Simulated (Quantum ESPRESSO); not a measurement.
# Bands by layer and vacuum level of monolayer T-TiTe2, part 7 of 7

How far below the vacuum do the levels of monolayer T-TiTe2 lie, and where along the normal do they sit? Spin–orbit coupling is left out of the bands unless a step names it.

From the literature, measured:
- Band energy, conduction band minimum at M against Fermi level: -0.08 eV (ARPES, 21.2 eV photons; MBE-grown single layer, measured above the CDW transition; Relative to Fermi level, so depends on doping and substrate charge transfer; telluride end of the alloy series). “Controlling the Charge Density Wave Transition in Single-Layer TiTe2xSe2(1–x) Alloys by Band Gap Engineering”, 2023, pmc:10786161.

Quantum ESPRESSO 7.5; DFT, PBEsol, plane waves, ultrasoft GBRV pseudopotentials, scalar-relativistic.

So far. Step 2 (The crystal that the slab is cut from: self-consistent …): The run ends at a pressure of -2.23 GPa, with forces up to 0.10 eV/Å. Step 4 (Projected DOS and spectra): At the Fermi level the DOS is 1.29 states/eV a cell, and on the broadened curves Ti 3d holds 69 % of the total there.

### Step 8. Bands by layer (continued)

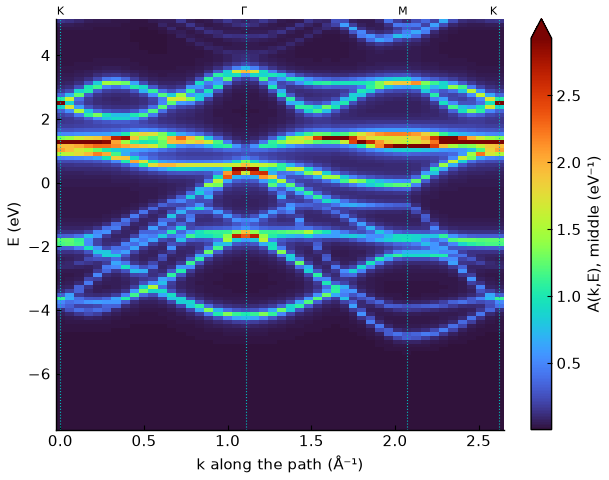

A(k,E), middle over k along the path and E. Zero: Fermi level.

Peaks of A(k,E) at the labelled points: for each region the eleven nearest the zero at most, each over 6 % of that point's highest, and the highest may be left out; weight and spread sum the levels within three half widths or 0.3 eV, so near peaks share levels. Peaks of the spectral function, the first 40 of 78 rows:

| point | weight on | E (eV) | A (1/eV) | weight near the peak | rms spread of levels (eV) |
| --- | --- | --- | --- | --- | --- |
| K | total | -3.86 | 5.026 | 3 | 0.1 |
| K | total | -3.66 | 8.497 | 3 | 0.1 |
| K | total | -2.62 | 4.136 | 1 | 0 |
| K | total | -1.86 | 8.032 | 2 | 0 |
| K | total | 0.98 | 4.583 | 3 | 0.136 |
| K | total | 1.26 | 8.264 | 3 | 0.136 |
| K | total | 2.52 | 7.923 | 2 | 0 |
| K | top | -3.86 | 1.555 | 0.882 | 0.102 |
| K | top | -3.66 | 2.423 | 0.882 | 0.102 |
| K | top | -2.62 | 1.597 | 0.391 | 0 |
| K | top | -1.86 | 2.14 | 0.532 | 0 |
| K | top | 0.98 | 0.19 | 0.237 | 0.097 |
| K | top | 1.26 | 0.834 | 0.237 | 0.097 |
| K | top | 2.52 | 1.416 | 0.358 | 0 |
| K | middle | -3.66 | 1.154 | 0.351 | 0.086 |
| K | middle | -1.86 | 1.91 | 0.478 | 0 |
| K | middle | 0.98 | 2.617 | 1.731 | 0.136 |
| K | middle | 1.26 | 4.777 | 1.731 | 0.136 |
| K | middle | 2.52 | 3.135 | 0.79 | 0 |
| Γ | total | -4.18 | 3.995 | 1 | 0 |
| Γ | total | -1.62 | 8.12 | 2 | 0 |
| Γ | total | -1.22 | 4.292 | 1 | 0 |
| Γ | total | 0.4 | 8.569 | 3 | 0.098 |
| Γ | total | 0.6 | 5.271 | 3 | 0.098 |
| Γ | total | 1.1 | 8.096 | 2 | 0 |
| Γ | total | 3.5 | 8.097 | 2 | 0 |
| Γ | total | 4.04 | 4.275 | 1 | 0 |
| Γ | total | 4.56 | 4.245 | 1 | 0 |
| Γ | total | 5 | 4.163 | 1 | 0 |
| Γ | top | -4.18 | 1.015 | 0.254 | 0 |
| Γ | top | -1.62 | 1.21 | 0.292 | 0 |
| Γ | top | -1.22 | 1.265 | 0.307 | 0 |
| Γ | top | 0.42 | 0.435 | 0.237 | 0.097 |
| Γ | top | 0.62 | 0.757 | 0.237 | 0.097 |
| Γ | top | 1.1 | 2.835 | 0.714 | 0 |
| Γ | top | 3.5 | 2.574 | 0.639 | 0 |
| Γ | top | 4.04 | 0.976 | 0.223 | 0 |
| Γ | top | 4.56 | 1.196 | 0.285 | 0 |
| Γ | top | 5 | 0.87 | 0.206 | 0 |
| Γ | middle | -4.18 | 1.352 | 0.339 | 0 |

States with weight above 0.08 nearest the zero at K of the zone, within the window kept, -4.8 to 5.1 eV (levels that the program groups as degenerate share a row):

| E (eV) | weight, total | weight, top | weight, middle |
| --- | --- | --- | --- |
| -3.87 | 1.00 | 0.32 | 0.07 |
| -3.66 | 2.00 | 0.57 | 0.28 |
| -2.62 | 1.00 | 0.39 | 0.02 |
| -1.86 | 2.00 | 0.53 | 0.48 |
| 0.98 | 1.00 | 0.03 | 0.57 |
| 1.26 | 2.00 | 0.21 | 1.16 |
| 2.51 | 2.00 | 0.36 | 0.79 |

States with weight above 0.08 nearest the zero at Γ of the zone, within the window kept, -4.8 to 5.1 eV (levels that the program groups as degenerate share a row):

| E (eV) | weight, total | weight, top | weight, middle |
| --- | --- | --- | --- |
| -4.18 | 1.00 | 0.25 | 0.34 |
| -1.62 | 2.00 | 0.29 | 0.83 |
| -1.21 | 1.00 | 0.31 | 0.10 |
| 0.40 | 2.00 | 0.08 | 1.20 |
| 0.61 | 1.00 | 0.16 | 0.30 |
| 1.09 | 2.00 | 0.71 | 0.08 |
| 3.50 | 2.00 | 0.64 | 0.51 |
| 4.04 | 1.00 | 0.22 | 0.02 |
| 4.56 | 1.00 | 0.28 | 0.03 |
| 5.00 | 1.00 | 0.21 | 0.04 |

States with weight above 0.08 nearest the zero at M of the zone, within the window kept, -4.8 to 5.1 eV (levels that the program groups as degenerate share a row):

| E (eV) | weight, total | weight, top | weight, middle |
| --- | --- | --- | --- |
| -3.93 | 1.00 | 0.35 | 0.07 |
| -2.24 | 1.00 | 0.24 | 0.29 |
| -1.81 | 1.00 | 0.23 | 0.17 |
| -1.69 | 1.00 | 0.30 | 0.18 |
| -0.73 | 1.00 | 0.33 | 0.08 |
| -0.06 | 1.00 | 0.15 | 0.33 |
| 1.17 | 1.00 | 0.01 | 0.82 |
| 1.48 | 1.00 | 0.03 | 0.66 |
| 3.11 | 1.00 | 0.21 | 0.30 |
| 3.17 | 1.00 | 0.28 | 0.24 |

### Step 9. Another try: self-consistent run

In this try the input is made faulty on purpose, to show what that does.

This step: DFT, PBEsol, plane waves, ultrasoft GBRV pseudopotentials, scalar-relativistic; changed: ecutrho = 40.0 (Quantum ESPRESSO 7.5).

The input, scf.in:

```
&control
  calculation = 'scf'
  prefix = 'pes'
  outdir = './tmp'
  pseudo_dir = './pp'
  tprnfor = .true.
/
&system
  ibrav = 0
  nat = 3
  ntyp = 2
  ecutwfc = 40.0
  ecutrho = 40.0
  occupations = 'smearing'
  nbnd = 20
  smearing = 'fd'
  degauss = 0.00147
/
&electrons
  conv_thr = 1.8e-08
  mixing_beta = 0.3
  electron_maxstep = 100
  mixing_mode = 'local-TF'
/
ATOMIC_SPECIES
Te 127.6000 te_pbesol_v1.uspp.F.UPF
Ti 47.8670 ti_pbesol_v1.4.uspp.F.UPF
CELL_PARAMETERS angstrom
 3.777000210 0.000000000 0.000000000
 -1.888500100 3.270976610 0.000000000
 0.000000000 0.000000000 18.415349950
ATOMIC_POSITIONS crystal
Te 0.666666670 0.333333330 0.591387910
Ti 0.000000000 0.000000000 0.500000000
Te 0.333333330 0.666666670 0.408612090
K_POINTS automatic
12 12 1 0 0 0
```

On the command line:

```console
> OMP_NUM_THREADS=1 mpirun -n 4 pw.x -nk 4 -in scf.in > scf.out
```

The program printed:

```text
[banner, memory and clock lines left out]
Program PWSCF v.7.5 starts

          URL

 %%%%%%%%%%%%%%%%%%%%%%%%%%%%%%%%%%%%%%%%%%%%%%%%%%%%%%%%%%%%%%%%%%%%%%%%%%%%%%
     Error in routine set_cutoff (1):
     ecutrho <= ecutwfc?!?
 %%%%%%%%%%%%%%%%%%%%%%%%%%%%%%%%%%%%%%%%%%%%%%%%%%%%%%%%%%%%%%%%%%%%%%%%%%%%%%

     stopping ...
MPI_ABORT was invoked on rank 2 in communicator MPI_COMM_WORLD
  Errorcode: 1

NOTE: invoking MPI_ABORT causes Open MPI to kill all MPI processes.
You may or may not see output from other processes, depending on
exactly when Open MPI kills them.

"abort". This may have caused other processes in the application to be
terminated by signals sent by prterun (as reported here).
```

Wall time 0.69 s (4 MPI ranks of AMD EPYC 9R45, shared host).

The run ended with an error.

The program's message: “Error in routine set_cutoff (1): ecutrho <= ecutwfc?!?”

The change that led to it: ecutrho = 40.0.

### Step 10. Summary of results

* work function: 4.98 eV

What this shows: The Fermi level of monolayer T-TiTe2 lies 4.98 eV below the vacuum. No difference from the measured values is worked out, since they weren't matched one to one with these outputs. The k-mesh is coarse for a metal, so the DOS at the Fermi level and fine peaks carry mesh artefacts. The in-plane lattice is the parent's, not this functional's own. Small or evenly spaced maxima in the DOS and spectra can be ripples of the k-mesh. Spin–orbit coupling is left out, which matters for the heavy atoms here.

[Logs are printed without paths, hosts, clocks, repeated set-up lines and the standing remarks that a program may print on its own settings, such as how far it seeks lower states.]

[Hosts, paths, dates, database ids (printed as entryN), source tags and the programs' standing remarks are cut or masked in the printed files.]

[Maps of the electrostatic potential energy from the unnamed code leave out the sawtooth potential of an applied field or a dipole correction, so their vacuum need not be flat; work functions include it.]
